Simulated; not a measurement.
# WC (Qusongite, P-6m2): energy less the reference against volume, fitted and tested on a withheld row

System: WC (Qusongite, P-6m2), 1 C and 1 W in the cell. From the study “WC (Qusongite, P-6m2): zone-centre modes under pressure”.

Method: DFT LDA, scalar-relativistic, plane waves, PAW; PAW set soft_1. Settings shared by all rows: cutoff 420 eV. Spin-orbit coupling is left out, which can matter for the heavy elements here. The PAW files were made for PBE; the program adapts parts of them to the functional of the run, but their partial waves stay those of PBE, an approximation that was not tested in this session. Only the zone centre was solved, so an instability at another wavevector cannot show here.

Each row is one cell with its response, relaxed at fixed volume as far as symmetry leaves anything free; energies are extrapolated to zero smearing, and E0 is that at rest; shape and atoms are relaxed in each cell where symmetry leaves them free; all runs use 18×18×16 k points and Methfessel-Paxton smearing of 0.2 eV.

The table, with one value held back:

```
volume (Å³/atom)  energy less the reference (meV/atom)
          9.1171                                 159.9
          9.3197                                  98.5
          9.5223                                  53.4
          9.7249                                  22.9
          9.9275                                   5.5
          10.029                                   1.3
           10.13                                   0.0
          10.333                                   5.2
          10.535                                  19.9
          10.738                                     ?
```

**Question.** Fit the rows given and predict the energy less the reference at volume = 10.738 Å³/atom.

**Law.** Energy against volume follows the Birch–Murnaghan form, which is a polynomial in the Eulerian strain: third order, a cubic in t = (V/10.029)^(−2/3) − 1. In symbols, E = c0 + c1 t + c2 t² + c3 t³, with energy less the reference in meV/atom.

**Fit.** Least squares on 9 rows gives c0 = 1.3411, c1 = 405.165, c2 = 30463.4 and c3 = 2869.86.

```
volume (Å³/atom)          t  computed     fit  computed − fit
          9.1171   0.065616     159.9  159.89            0.01
          9.3197   0.050116      98.5   98.52           -0.02
          9.5223   0.035167      53.4   53.39            0.01
          9.7249    0.02074      22.9   22.87            0.03
          9.9275  0.0068045       5.5    5.51           -0.01
          10.029          0       1.3    1.34           -0.04
           10.13  -0.006658       0.0   -0.01            0.01
          10.333  -0.019711       5.2    5.17            0.03
          10.535  -0.032282      19.9   19.91           -0.01
```

The slope vanishes at t = -0.006656, so the minimum lies at V = 10.029 × (1 + t)^(−3/2) = 10.13 Å³/atom. There B = V d²E/dV² = (4/9)(1 + t)² (d²E/dt²) / V = 422 GPa.

**Prediction.** At volume = 10.738 Å³/atom, t = -0.044517, so the law predicts 43.42 meV/atom. The computed value is 43.3 meV/atom, 0.12 below the prediction. The row lies beyond the fitted rows, so this is an extrapolation. The miss is 5.7 times the rms residual of the fit, 0.02.

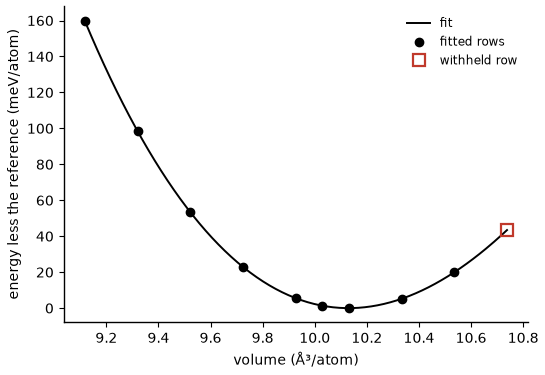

The rows, the fitted law and the withheld row.

Measured cost of this study's runs, whether or not they are used above (LDA, WC, 2 atoms, cutoff 420 eV), all on 4 threads of Intel Xeon at 2.70GHz, shared host:

| run | k-mesh | runs | wall time |
| --- | --- | --- | --- |
| cell relaxation | 9×9×8 | 1 | 3.7 s |
| cell relaxation | 18×18×14 | 1 | 12 s |
| cell relaxation | 18×18×16 | 10 | 9.1 to 18 s each |
| DFPT phonons | 18×18×16 | 10 | 26 to 33 s each |

[Logs are printed without paths, hosts, clocks, repeated set-up lines and the standing remarks that a program may print on its own settings, such as how far it seeks lower states.]

[Hosts, paths, dates, database ids (printed as entryN), source tags and the programs' standing remarks are cut or masked in the printed files.]
